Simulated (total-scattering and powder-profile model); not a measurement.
# Lines and peaks in the powder pattern of MnS₂

Hauerite (MnS₂) in the cubic space group Pa3̄, a = 6.097 Å. The scan is simulated, not measured: kinematic lines for Cu Kα₁ and Kα₂ radiation, an instrument's peak width, crystallites of 100 nm and a microstrain of 0.1 %, a background and counting noise; each point is the mean of nine steps.

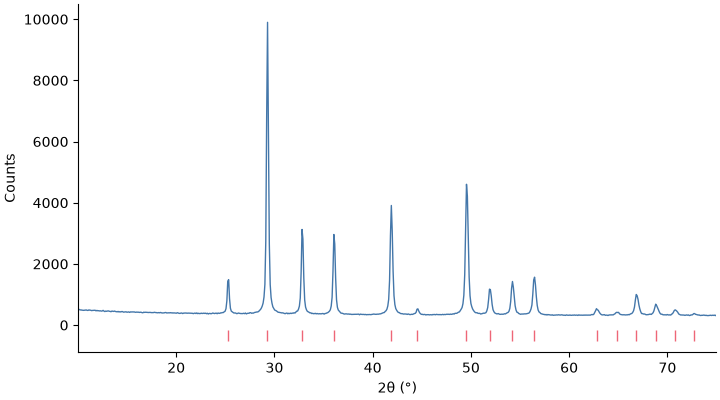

The ticks mark the lines that reach 0.4 % of the strongest; all 13 that reach 3 % of the strongest form maxima of their own. The highest peak, at 29.29°, is (200) with d = 3.049 Å. Kα₂ sets a second peak of half the height beside each line, 0.19° higher for (420) at 68.8°, where a line is 0.31° wide, so that the two merge.
